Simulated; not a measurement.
# C2H5NO: a spread of methods and bases, part 2 of 2

Gaussian basis; the settings change from run to run. Earlier steps stand in the parts before.

## 7. MP2/def2-TZVPD

This run has multiplicity 3, atoms shaken by 0.03 Å, correlated electrons set to outside_noble_gas.

Input file in.yaml:

```yaml
crystal:
  periodic: [false, false, false]
  atoms:
    - {symbol: C, position_ang: [0.244476, 1.095018, -0.286661]}
    - {symbol: C, position_ang: [0.017089, -0.063732, 0.128454]}
    - {symbol: N, position_ang: [0.560054, -1.293251, -0.132889]}
    - {symbol: O, position_ang: [-1.050896, -0.328273, 1.085076]}
    - {symbol: H, position_ang: [0.983463, 1.306262, -1.064775]}
    - {symbol: H, position_ang: [-0.247834, 2.055089, 0.068942]}
    - {symbol: H, position_ang: [-0.059020, -2.096008, -0.118060]}
    - {symbol: H, position_ang: [1.096677, -1.259152, -0.970941]}
    - {symbol: H, position_ang: [-1.458618, 0.517517, 1.269725]}
basis:
  gaussian: {orbitals: def2-TZVPD}
magnetization: {spin_polarized: true, initial_magnetization: 2}
hamiltonian: {xc: {name: HF}}
correlation: {method: mp2, electrons: outside_noble_gas}
```

On the command line:

```bash
$ dft run in.yaml --threads 2 --pin off --events-out ev --progress --plain --max-ram 4352MiB
```

What it wrote:

```text
Functional definition: HF
  name "HF"
  cite "Fock, Z. Phys. 61, 126 (1930) doi:10.1007/BF01340294"
  parent pbe
  exchange = exact_x
  correlation = 0
1340 factors; integrals over basis functions are off by at most 1.1e-3 eV
mean field evaluation 1: about -5651.2402 eV, gradient 2.6e1 eV
mean field evaluation 2: about -5651.2413 eV, gradient 2.6e1 eV
mean field evaluation 4: about -5654.7896 eV, gradient 4.0e0 eV
mean field evaluation 8: about -5655.0321 eV, gradient 7.5e-1 eV
mean field evaluation 16: about -5655.4353 eV, gradient 1.8e-5 eV
mean field evaluation 32: about -5654.9909 eV, gradient 1.7e-4 eV
mean field -5655.43525377 eV, -207.8334121843 hartree, gradient 1.8e-6 eV, S^2 2.023051; 4 other end points of the search recorded, 0 dependent functions left out
4 core orbitals not correlated: weight in the atoms' cores, before any rotation towards them, 1.000 or more for the frozen orbitals, at most 0.000 for the correlated occupied ones
reference -5655.43525377 eV, -207.8334121843 hartree; 13, 11 occupied and 179, 181 virtual orbitals, 1340 factors
second order -20.05016187 eV of doubles, -0.00000000 eV of singles
Total energy: -5675.48541564 eV, -208.5702420427 hartree
```

It took 35 s on 2 threads of Arm Neoverse N1, shared host; peak memory 0.48 GiB.

⟨S²⟩ 2.023.

## 8. BHLYP/def2-SVP

This run has atoms shaken by 0.03 Å, D4 dispersion.

Input file in.yaml:

```yaml
crystal:
  periodic: [false, false, false]
  atoms:
    - {symbol: C, position_ang: [0.258136, 1.116522, -0.329610]}
    - {symbol: C, position_ang: [-0.067224, -0.049640, 0.150738]}
    - {symbol: N, position_ang: [0.550457, -1.238207, -0.130563]}
    - {symbol: O, position_ang: [-1.014620, -0.317769, 1.054125]}
    - {symbol: H, position_ang: [1.036584, 1.198596, -1.050086]}
    - {symbol: H, position_ang: [-0.209167, 2.035422, 0.058770]}
    - {symbol: H, position_ang: [-0.052950, -2.034872, -0.104707]}
    - {symbol: H, position_ang: [1.110255, -1.260491, -1.025126]}
    - {symbol: H, position_ang: [-1.437590, 0.525667, 1.305301]}
basis:
  gaussian: {orbitals: def2-SVP}
hamiltonian: {xc: {name: BHLYP}, dispersion: d4}
output: {forces: true}
```

The command is unchanged.

What it wrote, cut to the lines that bear on the results:

```text
Functional definition: BHLYP
  name "BHLYP"
  cite "Becke, J. Chem. Phys. 98, 1372 (1993) doi:10.1063/1.464304"
  cite "Becke, Phys. Rev. A 38, 3098 (1988) doi:10.1103/PhysRevA.38.3098"
  cite "Lee, Yang & Parr, Phys. Rev. B 37, 785 (1988) doi:10.1103/PhysRevB.37.785"
[...]
824 factors; integrals over basis functions are off by at most 1.3e-3 eV
[...]
mean field -5684.22867068 eV, -208.8915507388 hartree, gradient 3.4e-5 eV, S^2 0.000000; 0 other end points of the search recorded, 0 dependent functions left out
[...]
reference -5684.22880523 eV, -208.8915556837 hartree; 16, 16 occupied and 65, 65 virtual orbitals, 824 factors
Total energy: -5684.36732887 eV, -208.8966463333 hartree
Atom 0 at     0.258136     1.116522    -0.329610 Å, force    -0.333695     2.529211     0.062274 eV/Å
Atom 1 at    -0.067224    -0.049640     0.150738 Å, force    -0.222408    -2.348049     0.668505 eV/Å
Atom 2 at     0.550457    -1.238207    -0.130563 Å, force     1.887119    -0.502399    -2.463324 eV/Å
Atom 3 at    -1.014620    -0.317769     1.054125 Å, force    -1.083655     1.667741     0.705757 eV/Å
Atom 4 at     1.036584     1.198596    -1.050086 Å, force     0.480484     0.160678    -0.478935 eV/Å
Atom 5 at    -0.209167     2.035422     0.058770 Å, force     0.262239    -0.506439    -0.316813 eV/Å
Atom 6 at    -0.052950    -2.034872    -0.104707 Å, force    -0.335353    -0.208430     0.208651 eV/Å
Atom 7 at     1.110255    -1.260491    -1.025126 Å, force    -0.997461     0.239849     1.792052 eV/Å
Atom 8 at    -1.437590     0.525667     1.305301 Å, force     0.342730    -1.032162    -0.178165 eV/Å
Dipole moment:    -0.145893    -0.039773    -0.165179 e Å
```

It took 2 s on 2 threads of Arm Neoverse N1, shared host.

Largest force 3.143 eV/Å, dipole 1.08 D.

## 9. BLYP/def2-mTZVPP

Options: coordinates scaled by 1.05, finite nuclei, D3(BJ) with three-body dispersion.

Input file in.yaml:

```yaml
crystal:
  periodic: [false, false, false]
  atoms:
    - {symbol: C, position_ang: [0.258194, 1.186312, -0.327086]}
    - {symbol: C, position_ang: [-0.069301, -0.085690, 0.172341]}
    - {symbol: N, position_ang: [0.584356, -1.329820, -0.163158]}
    - {symbol: O, position_ang: [-1.080323, -0.327701, 1.143996]}
    - {symbol: H, position_ang: [1.059303, 1.312630, -1.119850]}
    - {symbol: H, position_ang: [-0.245799, 2.119320, 0.078398]}
    - {symbol: H, position_ang: [-0.050677, -2.175232, -0.115081]}
    - {symbol: H, position_ang: [1.171960, -1.296948, -1.039913]}
    - {symbol: H, position_ang: [-1.534892, 0.548407, 1.352402]}
basis:
  gaussian: {orbitals: def2-mTZVPP, nuclear_model: gaussian}
hamiltonian: {xc: {name: BLYP}, dispersion: d3bjatm}
```

Same command.

What it wrote:

```text
Functional definition: BLYP
  name "BLYP"
  cite "Becke, Phys. Rev. A 38, 3098 (1988) doi:10.1103/PhysRevA.38.3098"
  cite "Lee, Yang & Parr, Phys. Rev. B 37, 785 (1988) doi:10.1103/PhysRevB.37.785"
  parameter beta = 0.0042
  parameter a = 0.04918
  parameter b = 0.132
  parameter c = 0.2533
  parameter d = 0.349
  exchange = b88_x(beta = beta)
  correlation = lyp_c(a = a, b = b, c = c, d = d)
963 factors; their error is unknown
mean field evaluation 1: about -5679.3466 eV, gradient 8.0e1 eV
mean field evaluation 2: about -5655.8737 eV, gradient 1.3e2 eV
mean field evaluation 4: about -5691.3447 eV, gradient 1.7e1 eV
mean field evaluation 8: about -5692.0713 eV, gradient 2.2e-1 eV
mean field evaluation 16: about -5692.0525 eV, gradient 2.4e-4 eV
mean field -5692.05251322 eV, -209.1790716490 hartree, gradient 7.3e-5 eV, S^2 0.000000; 0 other end points of the search recorded, 0 dependent functions left out
reference -5692.05279267 eV, -209.1790819185 hartree; 16, 16 occupied and 95, 95 virtual orbitals, 963 factors
Total energy: -5692.33844401 eV, -209.1895794118 hartree
```

Wall time 1.8 s (2 threads of Arm Neoverse N1, shared host).

## 10. r2SCAN/6-31G*

This run has coordinates scaled by 0.92, D4 dispersion, high accuracy.

Input file in.yaml:

```yaml
crystal:
  periodic: [false, false, false]
  atoms:
    - {symbol: C, position_ang: [0.226227, 1.039435, -0.286589]}
    - {symbol: C, position_ang: [-0.060721, -0.075080, 0.151003]}
    - {symbol: N, position_ang: [0.512007, -1.165176, -0.142958]}
    - {symbol: O, position_ang: [-0.946569, -0.287128, 1.002358]}
    - {symbol: H, position_ang: [0.928151, 1.150114, -0.981202]}
    - {symbol: H, position_ang: [-0.215367, 1.856928, 0.068691]}
    - {symbol: H, position_ang: [-0.044403, -1.905917, -0.100833]}
    - {symbol: H, position_ang: [1.026860, -1.136374, -0.911162]}
    - {symbol: H, position_ang: [-1.344857, 0.480509, 1.184962]}
basis:
  gaussian: {orbitals: "6-31G*"}
hamiltonian: {xc: {name: r2SCAN}, dispersion: d4}
accuracy: high
output: {forces: true}
```

The command is unchanged.

What it wrote, cut to the lines that bear on the results:

```text
Functional definition: r2SCAN
  name "r2SCAN"
  cite "Furness, Kaplan, Ning, Perdew & Sun, J. Phys. Chem. Lett. 11, 8208 (2020) doi:10.1021/acs.jpclett.0c02405"
  cite "Furness, Kaplan, Ning, Perdew & Sun, J. Phys. Chem. Lett. 11, 9248 (2020) doi:10.1021/acs.jpclett.0c03077"
  parent r2scan
[...]
1612 factors; integrals over basis functions are off by at most 3.2e-9 eV
[...]
mean field -5685.94704376 eV, -208.9546997847 hartree, gradient 1.6e-8 eV, S^2 0.000000; 0 other end points of the search recorded, 0 dependent functions left out
[...]
reference -5685.94704417 eV, -208.9546998000 hartree; 16, 16 occupied and 54, 54 virtual orbitals, 1612 factors
Total energy: -5685.97909527 eV, -208.9558776562 hartree
Atom 0 at     0.226227     1.039435    -0.286589 Å, force     1.238783     5.187597    -2.227422 eV/Å
Atom 1 at    -0.060721    -0.075080     0.151003 Å, force    -0.215967    -1.415787     0.547700 eV/Å
Atom 2 at     0.512007    -1.165176    -0.142958 Å, force     3.629387    -2.871916     1.401367 eV/Å
Atom 3 at    -0.946569    -0.287128     1.002358 Å, force    -3.283449    -5.571595     4.221395 eV/Å
Atom 4 at     0.928151     1.150114    -0.981202 Å, force     2.993282     0.658367    -2.963333 eV/Å
Atom 5 at    -0.215367     1.856928     0.068691 Å, force    -1.783972     3.600105     1.402744 eV/Å
Atom 6 at    -0.044403    -1.905917    -0.100833 Å, force    -2.805561    -4.250675     0.316187 eV/Å
Atom 7 at     1.026860    -1.136374    -0.911162 Å, force     3.064261    -0.069822    -4.163674 eV/Å
Atom 8 at    -1.344857     0.480509     1.184962 Å, force    -2.836763     4.733725     1.465037 eV/Å
Dipole moment:    -0.170620    -0.113666    -0.146809 e Å
```

Wall time 10 s (2 threads of Arm Neoverse N1, shared host).

Largest force 7.723 eV/Å, dipole 1.21 D.

## 11. All runs side by side

```tsv
level	charge	multiplicity	geometry	functions	energy (eV)	time
B2PLYP/def2-TZVP	0	1	relaxed	154	-5689.755	25 s
rPW86-PBE/def2-TZVPP	0	1	relaxed	194	-5706.388	2.6 s
B3LYP/aug-cc-pVDZ	0	1	shaken	137	-5692.703	5 s
B2PLYP/6-31++G**	0	1	shaken	106	-5686.365	9.5 s
SVWN5/aug-cc-pVTZ	0	1	relaxed	299	-5647.978	4.9 s
MP2/def2-TZVPD	0	3	shaken	196	-5675.485	35 s
BHLYP/def2-SVP	0	1	shaken	81	-5684.367	2 s
BLYP/def2-mTZVPP	0	1	scaled	111	-5692.338	1.8 s
r2SCAN/6-31G*	0	1	scaled	70	-5685.979	10 s
```

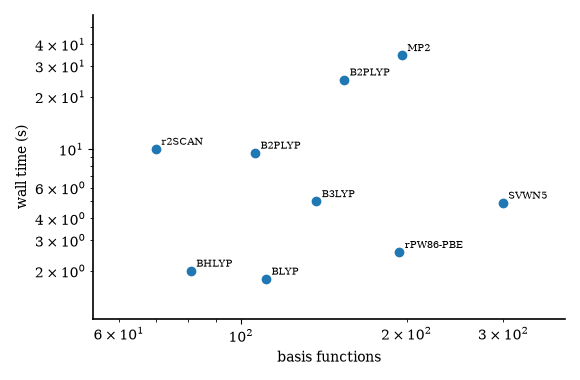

Wall time against the number of basis functions (shared host).

## 12. Results

What follows sums up all 2 parts.

| quantity | value |
| --- | --- |
| runs | 9 |
| quickest | BLYP/def2-mTZVPP, 1.8 s |
| slowest | MP2/def2-TZVPD, 35 s |
| spread of total energies, same state and geometry | 58.4 eV |
| dipole, same state and geometry | 1.04 to 1.08 D |

**Reading.** MP2/def2-TZVPD took 19 times as long as BLYP/def2-mTZVPP. The jobs differ in tasks and options as well as level. The totals spread over 58 eV; they can't be compared across methods or bases. At the PBE0-D4/def2-TZVP geometry and in the same state, runs without warnings or point charges leave forces up to 0.92 eV/Å (rPW86-PBE/def2-TZVPP), against 7.7 eV/Å where the atoms were moved. At that geometry and state the dipole changes by 4 % between the lowest and highest value.
